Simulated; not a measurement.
# Predicting a coupling of TlNiF3 from a short series in isotropic strain

One exchange coupling of TlNiF3 was computed for several values of isotropic strain. Fit a simple law to all rows but one, and predict the row left out.

Program: an electronic-structure code. Level of theory: LDA with U = 6 eV on Ni d; plane-wave spin-polarised DFT, collinear, default PAW files, exchange couplings from one run's states. Results are calculated unless marked as measured.

## (1) Starting point

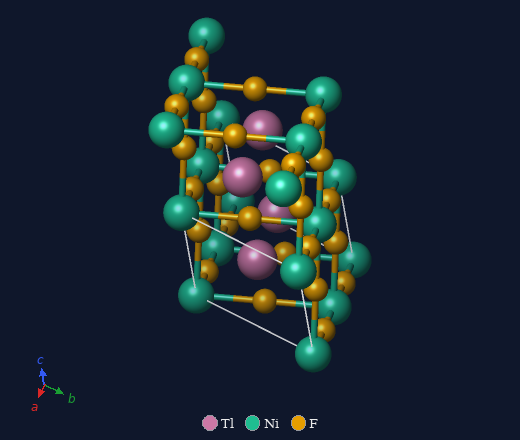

The cell as given, slightly off an axis (thallium pink, nickel teal, fluorine orange). 1×1×2 cells are drawn. Some periodic images of atoms are drawn too.

Coordinates:

```cif
data_structure
_symmetry_space_group_name_H-M 'Pm-3m'
_symmetry_Int_Tables_number 221
_cell_length_a 4.0874
_cell_length_b 4.0874
_cell_length_c 4.0874
_cell_angle_alpha 90.000
_cell_angle_beta 90.000
_cell_angle_gamma 90.000
_cell_volume 68.29
loop_
_atom_site_label
_atom_site_type_symbol
_atom_site_symmetry_multiplicity
_atom_site_Wyckoff_symbol
_atom_site_fract_x
_atom_site_fract_y
_atom_site_fract_z
_atom_site_occupancy
Tl1 Tl 1 b 0.50000 0.50000 0.50000 1
Ni1 Ni 1 a 0.00000 0.00000 0.00000 1
F1 F 3 d 0.50000 0.00000 0.00000 1
```

## (2) The reference run

input.yaml

```yaml
crystal:
  lattice:
    - [8.1747150466, 0.0, 0.0]
    - [4.0873575233, 4.0873575233, 0.0]
    - [4.0873575233, 0.0, 4.0873575233]
  atoms:
    - { symbol: Tl, position: [0.75, 0.5, 0.5] }
    - { symbol: Tl, position: [0.25, 0.5, 0.5] }
    - { symbol: Ni, position: [0.0, 0.0, 0.0], spin: 1.7 }
    - { symbol: Ni, position: [0.5, 0.0, 0.0], spin: -1.7 }
    - { symbol: F, position: [0.25, 0.0, 0.0] }
    - { symbol: F, position: [0.75, 0.0, 0.0] }
    - { symbol: F, position: [0.75, 0.5, 0.0] }
    - { symbol: F, position: [0.25, 0.5, 0.0] }
    - { symbol: F, position: [0.75, 0.0, 0.5] }
    - { symbol: F, position: [0.25, 0.0, 0.5] }
magnetization:
  spin_polarized: true
kpoints:
  mp_grid: { grid: [4, 8, 8] }
  band_path:
    path:
      - [0.0, 0.0, 0.0]
      - [0.0, 0.5, 0.0]
      - [0.25, 0.625, 0.25]
      - [0.75, 0.75, 0.375]
      - [0.0, 0.0, 0.0]
      - [0.5, 0.5, 0.5]
      - [0.5, 0.75, 0.25]
    npoints: 11
hamiltonian:
  xc: lda
  hubbard:
    sites: [{ species: Ni, l: d, u_eff: 6.0, starting_ns: occupation_matrices }]
    projectors: ortho-atomic
scf:
  occupations: { method: fermi_dirac, width: 0.05 }
  lower_state_search: "off"
output:
  write_bands: true
  eigenstates:
    nscf_kmesh: { grid: [4, 8, 8] }
    top_band: c104
    exchange_couplings: { magnetic: [{ species: Ni }] }
checkpoint:
  read: ground.run
```

Started as:

```bash
$ dft run input.yaml --threads 4 --pin off --max-ram 8192MiB --backend cpu --events-out ev --progress --plain --runs-dir out
```

Numbers of over 12 decimals in the logs are rounded to 6 here.

Output:

```text
[...]
k-point 0 ↑: bands = [... 48 lower, 4.4628, 4.4628, 4.4628, 4.6999, 9.8682, 9.8682, 12.5194, 13.4394, ... 9 higher]
  k-point 1 ↑: bands = [... 48 lower, 4.4245, 4.4686, 4.5789, 5.0801, 9.7912, 9.8683, 12.4897, 13.1070, ... 9 higher]
  k-point 2 ↑: bands = [... 48 lower, 4.4701, 4.4834, 5.2616, 5.7199, 9.6015, 9.8687, 11.9146, 12.5210, ... 9 higher]
  k-point 18 ↓: bands = [... 48 lower, 4.6593, 4.6593, 6.0408, 6.0712, 9.6809, 9.6809, 11.7907, 11.8323, ... 9 higher]
Occupation matrices written to <dir>
[key lines of the parts left out:]
SCF converged after 14 iterations
Magnetization: 0.0000 μB (52.0000 up, 52.0000 down)
Free energy (F): -38600.050162 eV
Fermi energy:    7.874705 eV
```

The job ended after 4.3 min (4 threads of Arm Neoverse V1, shared host; peak memory 2.1 GiB).

The state is antiferromagnetic, the couplings are taken by the formula for constrained moments, and E = −Σ J_ij e_i·e_j over ordered pairs of unit vectors. The series follows the Ni–Ni pairs at 4.09 Å that are the strongest in this run. The other runs scale the cell and the atoms with it by 1 + ε, without relaxing, and converge the same order anew.

## (3) The series

| strain ε (%) | J (meV) | mean-field temperature (K) | largest moment (μB) | cheapest rotation on the mesh | gap |
| --- | --- | --- | --- | --- | --- |
| -4 | -7.923 | 360 | 1.68 | not negative | open |
| -2 | ? | ? | ? | ? | ? |
| 0 | -5.409 | 245 | 1.72 | not negative | open |
| +2 | -4.492 | 203 | 1.74 | not negative | open |
| +4 | -3.739 | 168 | 1.75 | not negative | open |

The cheapest rotation is the lowest energy of a small turn of the moments; a negative one marks a state that is not the lowest by its couplings. Wanted: J at strain ε = -2 %.

## (4) The fit

J is a net of several terms, and no law is assured; as a first guess try a power of the distance, |J| ∝ d^(−n), a straight line of ln|J| against ln(1 + ε): ln|J| = a + b ln(1 + ε), with n = −b.

| x = ln(1 + ε) | y = ln\|J\| | x − x̄ | y − ȳ | fit |
| --- | --- | --- | --- | --- |
| -0.04082 | 2.070 | -0.0454 | 0.425 | 2.070 |
| 0 | 1.688 | -0.00455 | 0.0433 | 1.687 |
| 0.01980 | 1.502 | 0.0153 | -0.142 | 1.502 |
| 0.03922 | 1.319 | 0.0347 | -0.326 | 1.320 |

With x̄ = 0.004550 and ȳ = 1.645, least squares gives b = Σ(x − x̄)(y − ȳ)/Σ(x − x̄)² = -9.378 and a = ȳ − b x̄ = 1.687. At x = -0.02020 the line gives y = 1.877, so J = -6.53 meV.

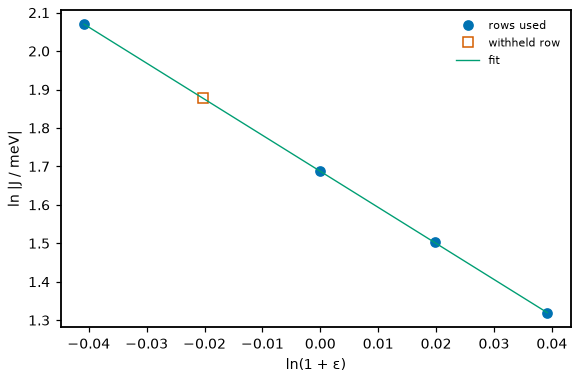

The straight-line fit, with the withheld run beside it.

## (5) What came out

* J predicted by the fit: -6.53 meV
* J of the withheld run: -6.54 meV
* mean-field temperature of the withheld run: 297 K
* largest moment of the withheld run: 1.70 μB
* its cheapest rotation and gap: not negative, open

The fit predicts -6.53 meV, and the withheld run gave -6.54 meV: a miss of under 1 %. The line holds the rows used within 1 % of J. The mean exponent is n = 9.4; between neighbouring rows it runs from 9.4 to 9.4.

What this leaves open: Computed site moments are counted inside spheres whose size follows the cell. Atoms were strained with the cell and not relaxed. Temperatures are mean-field values for classical spins, which lie above the model's own transition. Against total energies, these couplings put the other orders at 20 meV («antiferro q=(0,1/2,1/2) +−», self-consistent 21), 42 meV («antiferro q=(0,0,1/2) +−», self-consistent 44) and 65 meV («ferro +», self-consistent 69) a magnetic atom above «antiferro q=(1/2,1/2,1/2) +−» (free energies at a smearing of 0.05 eV; pairs out to 10.0 Å, the last 1 Å of which moves the sums by up to 0.048 meV; q in fractions of the reciprocal vectors of the smallest cell). The cell is a computed entry of a database, at its computed volume; whether it is the phase that this substance takes at low temperature was not checked, so the results belong to this structure alone. The program's own search for lower states was off in the run that this rests on.

[Logs and program files are shortened in this print: banners, set-up blocks, solver, clock and traceback lines can be left out without a mark of their own.]

[Logs are printed without paths, hosts, clocks, repeated set-up lines and the standing remarks that a program may print on its own settings, such as how far it seeks lower states.]

[Hosts, paths, dates, database ids (printed as entryN), source tags and the programs' standing remarks are cut or masked in the printed files.]

[Where a cell is said to come from a database of computed structures, the database is the Materials Project.]
